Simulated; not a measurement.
## Se_F in KAsF6 (R-3), charge 0

Aim: the structure, spin and electronic states of Se_F in KAsF6 (R-3) with charge 0. The model is a cell of 64 host atoms with 1 F taken out and 1 Se put in.

Program: an electronic-structure code. Level of theory: plane-wave PAW DFT, PBEsol; relaxation and single points of a defect supercell. Results are calculated unless marked as measured.

## (1) The starting structure

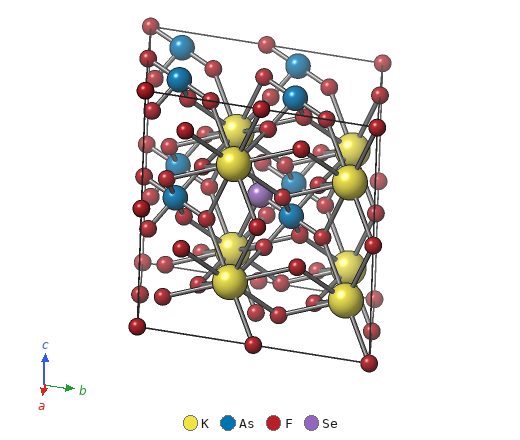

Start, viewed slightly off an axis; potassium yellow, arsenic blue, fluorine red, selenium purple. Bonds to atoms that aren't drawn are left out. Some periodic images of atoms are drawn too.

The cell holds 64 atoms: 8 K, 8 As, 47 F and 1 Se. Cell: a = 9.871 Å, b = 9.871 Å, c = 9.871 Å, α = 98.2°, β = 98.2°, γ = 98.2°. It derives from KAsF6 (space group R-3). Nearest the centre at fractional (0.388, 0.361, 0.538): Se14 at 0.00 Å, As58 at 1.75 Å, F23 at 2.46 Å, F37 at 2.46 Å, F32 at 2.50 Å, F43 at 2.50 Å, K9 at 2.91 Å, F11 at 2.93 Å.

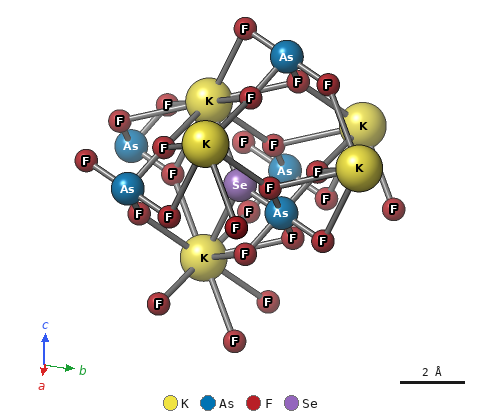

The atoms within 5 Å of the centre.

As a file:

```xyz
64
Lattice="7.4595 4.3068 4.8216 -7.4595 4.3068 4.8216 0.0000 -8.6135 4.8216" Properties=species:S:1:pos:R:3 pbc="T T T"
K     0.0000    0.0000    3.6162
As    0.0000    0.0000    0.0000
F    -2.4125    1.6239    3.4377
F    -0.2001   -2.9012    3.4377
F    -2.6126   -1.2774    3.7947
F     0.2001    2.9012    3.7947
F     2.4125   -1.6239    3.7947
F     2.6126    1.2774    3.4377
K     0.0000   -4.3068    6.0271
As    0.0000   -4.3068    2.4108
F    -2.4125   -2.6829    5.8485
F    -0.2001   -7.2080    5.8485
F    -2.6126   -5.5841    6.2056
Se    0.2001   -1.4055    6.2056
F     2.4125   -5.9306    6.2056
F     2.6126   -3.0294    5.8485
K    -3.7298    2.1534    6.0271
As   -3.7298    2.1534    2.4108
F    -6.1423    3.7773    5.8485
F    -3.9298   -0.7478    5.8485
F    -6.3423    0.8760    6.2056
F    -3.5297    5.0546    6.2056
F    -1.3173    0.5295    6.2056
F    -1.1172    3.4307    5.8485
K    -3.7298   -2.1534    8.4379
As   -3.7298   -2.1534    4.8216
F    -6.1423   -0.5295    8.2594
F    -3.9298   -5.0546    8.2594
F    -6.3423   -3.4307    8.6164
F    -3.5297    0.7478    8.6164
F    -1.3173   -3.7773    8.6164
F    -1.1172   -0.8760    8.2594
K     3.7298    2.1534    6.0271
As    3.7298    2.1534    2.4108
F     1.3173    3.7773    5.8485
F     3.5297   -0.7478    5.8485
F     1.1172    0.8760    6.2056
F     3.9298    5.0546    6.2056
F     6.1423    0.5295    6.2056
F     6.3423    3.4307    5.8485
K     3.7298   -2.1534    8.4379
As    3.7298   -2.1534    4.8216
F     1.3173   -0.5295    8.2594
F     3.5297   -5.0546    8.2594
F     1.1172   -3.4307    8.6164
F     3.9298    0.7478    8.6164
F     6.1423   -3.7773    8.6164
F     6.3423   -0.8760    8.2594
K     0.0000    4.3068    8.4379
As    0.0000    4.3068    4.8216
F    -2.4125    5.9306    8.2594
F    -0.2001    1.4055    8.2594
F    -2.6126    3.0294    8.6164
F     0.2001    7.2080    8.6164
F     2.4125    2.6829    8.6164
F     2.6126    5.5841    8.2594
K     0.0000    0.0000   10.8487
As    0.0000    0.0000    7.2325
F    -2.4125    1.6239   10.6702
F    -0.2001   -2.9012   10.6702
F    -2.6126   -1.2774   11.0272
F     0.2001    2.9012   11.0272
F     2.4125   -1.6239   11.0272
F     2.6126    1.2774   10.6702
```

Known beforehand: the electronic dielectric constant, (1.98, 1.98, 2.03), and the static one, (8.00, 8.00, 5.61), from a response run on this crystal (DFPT, PBEsol) at that run's own cell.

The cell's shortest repeat is 9.9 Å.

The total moment is held at 1 μB.

## (2) Relaxing the atoms, PBEsol

Each atom starts 0.05 Å or so off its site in a random direction. Forces are taken at one point at (¼, ¼, ¼). The electron count is odd, so at least one spin is unpaired; this run locks the moment at 1 μB.

q0_M1.relax/input.yaml

```yaml
crystal:
  lattice:
    - [3.72977323, 2.15338558, 2.41082324]
    - [-3.72977323, 2.15338558, 2.41082324]
    - [0.0, -4.30677116, 2.41082324]
  atoms:
    - { symbol: K, position: [0.5, 0.5, 0.5] }
    - { symbol: As, position: [0.0, 0.0, 0.0] }
    - { symbol: F, position: [0.27758829, 0.92441315, 0.22395147] }
    - { symbol: F, position: [0.22395147, 0.27758829, 0.92441315] }
    - { symbol: F, position: [0.07558685, 0.77604853, 0.72241171] }
    - { symbol: F, position: [0.77604853, 0.72241171, 0.07558685] }
    - { symbol: F, position: [0.72241171, 0.07558685, 0.77604853] }
    - { symbol: F, position: [0.92441315, 0.22395147, 0.27758829] }
  supercell: [2, 2, 2]
  defects: [{ substitution: { at: 13, symbol: Se } }]
basis:
  ecutwfc: 420
  xc_grid: 2
hamiltonian:
  xc: pbesol
kpoints:
  mp_grid: { grid: [1, 1, 1], shift: [0.25, 0.25, 0.25] }
magnetization:
  spin_polarized: true
  initial_magnetization: 1
  spin_locking: { lock_magnetization: hard }
scf:
  occupations: { method: fixed }
  max_iter: 100
output:
  forces: true
  charged_corrections: { epsilon: [1.98, 1.98, 2.03], static_epsilon: [8.0, 8.0, 5.61] }
relax:
  f_tol: 0.02
  max_steps: 80
  random_displacement: { amplitude: 0.05, seed: 2512 }
checkpoint:
  write: "../q0_M1.relax.run"
  compress: false
  write_wavefunctions: true
  write_every: 100000
```

Command:

```sh
$ dft run input.yaml --threads 4 --pin off --max-ram 7536MiB --backend cpu --events-out ev --progress --plain --runs-dir out
```

Numbers of over 12 decimals in the logs are rounded to 6 here.

Log:

```text
[... repeated set-up lines and file paths are left out, and long positions are rounded to six places ...]
Engine: dft, x86_64-unknown-linux-gnu
Pseudopotentials: kind: paw
Pseudopotential: K, paw, valence charge 9, recommended cutoff 420 eV (normal), K.paw
Pseudopotential: As, paw, valence charge 15, recommended cutoff 420 eV (normal), As.paw
Pseudopotential: F, paw, valence charge 7, recommended cutoff 420 eV (normal), F.paw
Pseudopotential: Se, paw, valence charge 16, recommended cutoff 420 eV (normal), Se.paw
Functional definition: PBEsol
  exchange = pbesol_x
  correlation = pbesol_c
Crystal: 64 atoms, lattice volume = 929.417 Å³
Basis set: ecut = 420 eV, 18215 PW (Γ), exchange–correlation on 144×144×144 points (8 copies of the dense FFT grid, shifted against one another)
Bands: 333, of which v1, the nominal top of the filled ones, is band 269 counted from 1 (268 counted from 0)
Symmetry: 1 space group operations
k-points: 1
Non-local potential: K, projectors of the file, l = 0: 3, l = 1: 2, l = 2: 2
Non-local potential: As, projectors of the file, l = 0: 2, l = 1: 2, l = 2: 3, l = 3: 1
Non-local potential: F, projectors of the file, l = 0: 2, l = 1: 2, l = 2: 1
Non-local potential: Se, projectors of the file, l = 0: 2, l = 1: 2, l = 2: 3, l = 3: 1
PAW form: soft (Blöchl's): semilocal exchange-correlation on the pseudo side does not see the compensation charge
PAW frozen core: K, regenerated for the run's functional, and the local potential with it (the file was generated under x = pbe(κ = 0.804, μ = 0.219515), c = pbe(β = 0.066725))
PAW frozen core: As, regenerated for the run's functional, and the local potential with it (the file was generated under x = pbe(κ = 0.804, μ = 0.219515), c = pbe(β = 0.066725))
PAW frozen core: F, regenerated for the run's functional, and the local potential with it (the file was generated under x = pbe(κ = 0.804, μ = 0.219515), c = pbe(β = 0.066725))
PAW frozen core: Se, regenerated for the run's functional, and the local potential with it (the file was generated under x = pbe(κ = 0.804, μ = 0.219515), c = pbe(β = 0.066725))
PAW one-centre angular grid: K, 110 points (default); XC on 64 Gauss nodes
PAW one-centre angular grid: As, 590 points (default); XC on 64 Gauss nodes
PAW one-centre angular grid: F, 110 points (default); XC on 64 Gauss nodes
PAW one-centre angular grid: Se, 590 points (default); XC on 64 Gauss nodes
Initial density: superposition of atomic densities (chi_scale 0.1, normalization cell, long waves kept (reshape's long-wave potential 0.55 eV rms))
Starting moments: Σ|m| = 1 μB on 64 of 64 sites
Initial wavefunctions: pseudopotential atomic-orbital guess
Functional: x = pbesol(κ = 0.804, μ = 0.123457), c = pbesol(β = 0.046)
SCF iter   1: F=—  HF=-93734.941013 eV  |F-HF|=—  |Δ(HF+E_count)|=         —  Δρ=5.27e-2 (↑5.09e-2 ↓5.27e-2)  dr2=1.08e2  dr2_m=2.26e-1  M=1.000 μB ∫|m|=1.071 μB  β_m=0.30  ethr=3.10e-3  ⟨swp⟩=6.0  Hψ=2540  notcnv=0  defer=120
preconditioner: auto → Resta (q_TF=auto, 2.490 Å⁻¹)  ε∞=3.5  [insulator: Δε(μ)=0.130 eV  Ē_g=15.953 eV  n_scr=230 (ndim 8)  ℏωp=25.3 eV  f_vac=0.113  ε∞_Penn≈3.5]
spin=Collinear: Resta preconditioning applied to the charge; magnetization (m = ρ↑ − ρ↓) channel mixes plain (no charge-response kernel on spin).
SCF iter   2: F=—  HF=-93709.711499 eV  |F-HF|=—  |Δ(HF+E_count)|=    2.52e1  Δρ=3.06e-2 (↑2.94e-2 ↓3.06e-2)  dr2=4.52e1  dr2_m=9.43e-2  M=1.000 μB ∫|m|=1.067 μB  β_m=0.50  ethr=3.10e-3  ⟨swp⟩=4.0  Hψ=1282  notcnv=0  defer=124
SCF iter   3: F=—  HF=-93694.520547 eV  |F-HF|=—  |Δ(HF+E_count)|=    1.52e1  Δρ=1.68e-2 (↑1.12e-2 ↓1.68e-2)  dr2=6.01e0  dr2_m=2.95e-1  M=1.000 μB ∫|m|=1.189 μB  β_m=0.53  ethr=3.10e-3  ⟨swp⟩=3.0  Hψ=1271  notcnv=0  defer=114
SCF iter   4: F=—  HF=-93692.662044 eV  |F-HF|=—  |Δ(HF+E_count)|=    1.86e0  Δρ=7.06e-3 (↑5.40e-3 ↓7.06e-3)  dr2=1.52e0  dr2_m=8.82e-2  M=1.000 μB ∫|m|=1.157 μB  β_m=0.65  ethr=1.12e-3  ⟨swp⟩=2.0  Hψ=1267  notcnv=0  defer=119
SCF iter   5: F=—  HF=-93692.198873 eV  |F-HF|=—  |Δ(HF+E_count)|=   4.63e-1  Δρ=2.94e-3 (↑2.40e-3 ↓2.94e-3)  dr2=3.11e-1  dr2_m=3.91e-3  M=1.000 μB ∫|m|=1.118 μB  β_m=0.69  ethr=2.83e-4  ⟨swp⟩=2.0  Hψ=1062  notcnv=0  defer=124
SCF iter   6: F=—  HF=-93692.132522 eV  |F-HF|=—  |Δ(HF+E_count)|=   6.64e-2  Δρ=1.11e-3 (↑1.07e-3 ↓1.11e-3)  dr2=3.98e-2  dr2_m=2.61e-4  M=1.000 μB ∫|m|=1.100 μB  β_m=0.73  ethr=5.80e-5  ⟨swp⟩=3.0  Hψ=938  notcnv=0  defer=125
SCF iter   7: F=—  HF=-93692.134630 eV  |F-HF|=—  |Δ(HF+E_count)|=   2.11e-3  Δρ=6.66e-4 (↑5.84e-4 ↓6.66e-4)  dr2=1.03e-2  dr2_m=1.38e-4  M=1.000 μB ∫|m|=1.097 μB  β_m=0.71  ethr=7.40e-6  ⟨swp⟩=3.0  Hψ=1179  notcnv=0  defer=125
SCF iter   8: F=—  HF=-93692.135430 eV  |F-HF|=—  |Δ(HF+E_count)|=   8.00e-4  Δρ=2.49e-4 (↑1.88e-4 ↓2.49e-4)  dr2=1.23e-3  dr2_m=4.29e-5  M=1.000 μB ∫|m|=1.096 μB  β_m=0.67  ethr=1.93e-6  ⟨swp⟩=2.0  Hψ=1092  notcnv=0  defer=125
SCF iter   9: F=—  HF=-93692.136359 eV  |F-HF|=—  |Δ(HF+E_count)|=   9.29e-4  Δρ=9.97e-5 (↑7.60e-5 ↓9.97e-5)  dr2=2.09e-4  dr2_m=6.73e-6  M=1.000 μB ∫|m|=1.095 μB  β_m=0.69  ethr=2.29e-7  ⟨swp⟩=2.0  Hψ=1148  notcnv=0  defer=118
SCF iter  10: F=—  HF=-93692.136466 eV  |F-HF|=—  |Δ(HF+E_count)|=   1.07e-4  Δρ=4.00e-5 (↑3.38e-5 ↓4.00e-5)  dr2=3.95e-5  dr2_m=6.68e-7  M=1.000 μB ∫|m|=1.095 μB  β_m=0.65  ethr=3.90e-8  ⟨swp⟩=2.0  Hψ=971  notcnv=0  defer=120
SCF iter  11: F=—  HF=-93692.136478 eV  |F-HF|=—  |Δ(HF+E_count)|=   1.24e-5  Δρ=1.38e-5 (↑1.24e-5 ↓1.38e-5)  dr2=6.47e-6  dr2_m=6.82e-8  M=1.000 μB ∫|m|=1.095 μB  β_m=0.71  ethr=1.86e-9  ⟨swp⟩=4.0  Hψ=2285  notcnv=0
SCF iter  12: F=-93692.136482 eV  HF=-93692.136482 eV  |F-HF|=5.10e-8  |Δ(HF+E_count)|=   3.75e-6  Δρ=5.01e-6 (↑4.73e-6 ↓5.01e-6)  dr2=1.15e-6  dr2_m=6.54e-9  M=1.000 μB ∫|m|=1.095 μB  ethr=1.20e-9  ⟨swp⟩=4.0  Hψ=1758  notcnv=0
SCF 1 converged in 12 iterations: F = -93692.136482 eV  dr2 = 1.15e-6
  greatest PAW one-centre occupation: 1.000 electrons in one spin orbital (limit 2), on the As atom at site 57 (counted from 0), in its partial waves of l = 2
relax step   1: F+E_penalty+E_count = -93692.13648200 eV  Δ(F+E_penalty+E_count) = +0.000e0 eV  max|allowed force component| = 1.908e1 eV/Å  Δτ_max = 0.0000 Å  (12 SCF iters, dr2 threshold 1.00e-5 eV, accepted)
[... the SCF cycles and remarks between the steps are left out from here to the last step ...]
relax step   2: F+E_penalty+E_count = -93696.15955407 eV  Δ(F+E_penalty+E_count) = -4.023e0 eV  max|allowed force component| = 4.931e0 eV/Å  Δτ_max = 0.1910 Å  (6 SCF iters, dr2 threshold 1.00e-4 eV, accepted)
relax step   3: F+E_penalty+E_count = -93697.69291726 eV  Δ(F+E_penalty+E_count) = -1.533e0 eV  max|allowed force component| = 1.607e0 eV/Å  Δτ_max = 0.1935 Å  (6 SCF iters, dr2 threshold 1.00e-4 eV, accepted)
relax step   4: F+E_penalty+E_count = -93698.22379668 eV  Δ(F+E_penalty+E_count) = -5.309e-1 eV  max|allowed force component| = 5.179e-1 eV/Å  Δτ_max = 0.1946 Å  (6 SCF iters, dr2 threshold 1.00e-4 eV, accepted)
relax step   5: F+E_penalty+E_count = -93698.32481053 eV  Δ(F+E_penalty+E_count) = -1.010e-1 eV  max|allowed force component| = 2.644e-1 eV/Å  Δτ_max = 0.1226 Å  (7 SCF iters, dr2 threshold 2.79e-5 eV, accepted)
relax step   6: F+E_penalty+E_count = -93698.34262314 eV  Δ(F+E_penalty+E_count) = -1.781e-2 eV  max|allowed force component| = 9.686e-2 eV/Å  Δτ_max = 0.0545 Å  (6 SCF iters, dr2 threshold 7.26e-6 eV, accepted)
relax step   7: F+E_penalty+E_count = -93698.34882047 eV  Δ(F+E_penalty+E_count) = -6.197e-3 eV  max|allowed force component| = 5.176e-2 eV/Å  Δτ_max = 0.0638 Å  (8 SCF iters, dr2 threshold 1.26e-6 eV, accepted)
relax step   8: F+E_penalty+E_count = -93698.35219535 eV  Δ(F+E_penalty+E_count) = -3.375e-3 eV  max|allowed force component| = 6.019e-2 eV/Å  Δτ_max = 0.0307 Å  (8 SCF iters, accepted)
relax step   9: F+E_penalty+E_count = -93698.35153048 eV  Δ(F+E_penalty+E_count) = +6.649e-4 eV  max|allowed force component| = 6.328e-2 eV/Å  Δτ_max = 0.0481 Å  (7 SCF iters, dr2 threshold 1.03e-6 eV, rejected (line search))
relax step  10: F+E_penalty+E_count = -93698.35300930 eV  Δ(F+E_penalty+E_count) = -8.140e-4 eV  max|allowed force component| = 4.444e-2 eV/Å  Δτ_max = 0.0240 Å  (8 SCF iters, accepted)
relax step  11: F+E_penalty+E_count = -93698.35375306 eV  Δ(F+E_penalty+E_count) = -7.438e-4 eV  max|allowed force component| = 4.961e-3 eV/Å  Δτ_max = 0.0154 Å  (6 SCF iters, dr2 threshold 1.08e-6 eV, accepted)
iter 1 solved again at ethr=7.72e-11 eV; its pass at ethr=3.10e-3 eV (dr2=4.14e-7 eV) is discarded
SCF iter   1: F=—  HF=-93698.353753 eV  |F-HF|=—  |Δ(HF+E_count)|=         —  Δρ=3.85e-6 (↑3.85e-6 ↓3.85e-6)  dr2=4.15e-7  dr2_m=4.67e-10  M=1.000 μB ∫|m|=1.104 μB  β_m=0.30  ethr=7.72e-11  ⟨swp⟩=1.0  Hψ=1648  notcnv=0  defer=112
SCF iter   2: F=—  HF=-93698.353753 eV  |F-HF|=—  |Δ(HF+E_count)|=   2.98e-8  Δρ=1.59e-6 (↑1.58e-6 ↓1.59e-6)  dr2=1.21e-7  dr2_m=3.17e-10  M=1.000 μB ∫|m|=1.104 μB  β_m=0.41  ethr=7.72e-11  ⟨swp⟩=2.0  Hψ=800  notcnv=0  defer=112
SCF iter   3: F=-93698.353753 eV  HF=-93698.353753 eV  |F-HF|=1.97e-8  |Δ(HF+E_count)|=   3.70e-8  Δρ=8.17e-7 (↑8.05e-7 ↓8.17e-7)  dr2=4.50e-8  dr2_m=1.19e-10  M=1.000 μB ∫|m|=1.104 μB  ethr=1.86e-11  ⟨swp⟩=3.0  Hψ=1673  notcnv=0
SCF 12 converged in 3 iterations: F = -93698.353753 eV  dr2 = 4.50e-8
relax step  12: F+E_penalty+E_count = -93698.35375326 eV  Δ(F+E_penalty+E_count) = -1.938e-7 eV  max|allowed force component| = 4.902e-3 eV/Å  Δτ_max = 0.0000 Å  (3 SCF iters, accepted)
NSCF: frozen V_eff on 1 k-points
the band table was solved once a step of the walk had ended and its energy, with any forces and stress, was formed, with the checks that follow a solve (2779 applications of the Hamiltonian). They found nothing against the state; [...]
SCF converged after 3 iterations
Magnetization: 1.0000 μB (269.0000 up, 268.0000 down)
Absolute magnetization: 1.0760 μB (∫|ρ↑−ρ↓|, with the PAW one-centre terms)
Spin contamination: 0.0031 ħ² per cell (⟨S²⟩ above its minimum at these occupations)
Per-site moments (μB) at R_I (Å): [(-0.000289687, 1.105132), (-4.016912781511734e-6, 0.719710), (5.609601981977787e-6, 0.724742), [... 61 left out ...]
Free energy (F): -93698.353753 eV
Harris-Foulkes:  -93698.353753 eV  (|F-HF|=1.97e-8)
Internal energy: -93698.353753 eV  (E = F + TS)
E sigma→0 (E₀):  -93698.353753 eV
Fermi energy:    3.584210 (↑ 3.277843, ↓ 3.584210) eV
--- Per-component energies (eV) ---
  E_band       = -6242.790639
  E_kinetic    = 12662.851479
  E_local      = -60361.294484  (includes V_loc(G=0)·N_el)
  E_nonlocal   = -2296.063783
  E_hartree    = 25956.217333
  E_xc         = -5468.455781
  E_vxc        = -6774.774170  (∫ρ·V_xc dr)
  E_paw        = -31483.711525  (= ΣΔE_a)
  E_vpaw       = -1386.039494  (= ΣTr[D̂ρ^β])
  E_aug_tail   = 0.094862  (compensation charges beyond the density's cutoff)
  E_ewald      = -32719.589619
  E_core_change = 11.597765  (= ΣΔE_core)
  E_smearing   = -0.000000  (= −TS)
  E_closure    = 0.000000  (closes the sum)
  Σ components = -93698.353753   (vs F -93698.353753, Δ=0.00e0)
--- Forces (eV/Å), atoms counted from 1 ---
  atom   1  K     -0.00098146     0.00490309    -0.00269998
  atom   2  As    -0.00085651     0.00040087    -0.00021626
  [... 6 atoms left out ...]
  atom   9  K     -0.00014990    -0.00265699     0.00096864
  [... 1 atom left out ...]
  atom  11  F      0.00261141    -0.00107281     0.00098867
  [... 2 atoms left out ...]
  atom  14  Se     0.00201372     0.00191232    -0.00031309
  [... 1 atom left out ...]
  atom  16  F     -0.00197262    -0.00099629     0.00019882
  [... 6 atoms left out ...]
  atom  23  F     -0.00089459    -0.00141960     0.00008279
  [... 8 atoms left out ...]
  atom  32  F     -0.00042602     0.00115853    -0.00058883
  [... 4 atoms left out ...]
  atom  37  F     -0.00043495    -0.00143291    -0.00218962
  [... 5 atoms left out ...]
  atom  43  F      0.00202409     0.00124316     0.00086878
  [... 14 atoms left out ...]
  atom  58  As     0.00105310    -0.00271388    -0.00052438
  [... 6 atoms left out ...]
  max |Σ_I F_I| component: 4.76e-5 eV/Å
--- Band table (eV) ---
  k-point 0 ↑: bands = ["-43.3100", "-43.3024", "-43.0512", "-42.9634", [... 325 left out ...] "13.6013", "13.6337", "13.6637", "13.6974"]
  k-point 0 ↓: bands = ["-43.1623", "-43.1587", "-42.9354", "-42.9144", [... 325 left out ...] "13.6059", "13.6392", "13.6732", "13.7018"]
--- Relaxed structure (12 steps of the walk, 11 accepted, 0 SCFs on fresh bases) ---
  F+E_penalty+E_count = -93698.35375326 eV   max|allowed force component| = 4.902e-3 eV/Å
  atoms:
    - { symbol: K, position: [0.249020, 0.252205, 0.213907] }
    - { symbol: As, position: [-0.012969, -0.007038, 0.006494] }
    [... 6 atoms left out ...]
    - { symbol: K, position: [0.227569, 0.235083, 0.786448] }
    [... 1 atom left out ...]
    - { symbol: F, position: [0.142439, 0.461468, 0.611469] }
    [... 2 atoms left out ...]
    - { symbol: Se, position: [0.358671, 0.330007, 0.533591] }
    [... 1 atom left out ...]
    - { symbol: F, position: [0.459327, 0.102037, 0.641551] }
    [... 6 atoms left out ...]
    - { symbol: F, position: [0.382837, 0.567817, 0.383478] }
    [... 8 atoms left out ...]
    - { symbol: F, position: [0.482616, 0.632412, 0.640905] }
    [... 4 atoms left out ...]
    - { symbol: F, position: [0.563018, 0.412131, 0.352955] }
    [... 5 atoms left out ...]
    - { symbol: F, position: [0.658906, 0.475400, 0.609969] }
    [... 14 atoms left out ...]
    - { symbol: As, position: [0.516534, 0.516150, 0.497185] }
    [... 6 atoms left out ...]
```

The job ended after 3.6 min (4 threads of Intel Xeon 6975P-C (Granite Rapids), shared host; peak memory 3.5 GiB; 14 min of CPU time).

[end of part 1 of 2]

[Logs are printed without paths, hosts, clocks, repeated set-up lines and the standing remarks that a program may print on its own settings, such as how far it seeks lower states.]

[Hosts, paths, dates, database ids (printed as entryN), source tags and the programs' standing remarks are cut or masked in the printed files.]

[A defect's name tells the site on which it was built; relaxed atoms can leave that site.]

[For some hosts the program warned that the k-mesh of the response run may be too coarse for force constants and the static dielectric constant; such warnings are not shown here.]
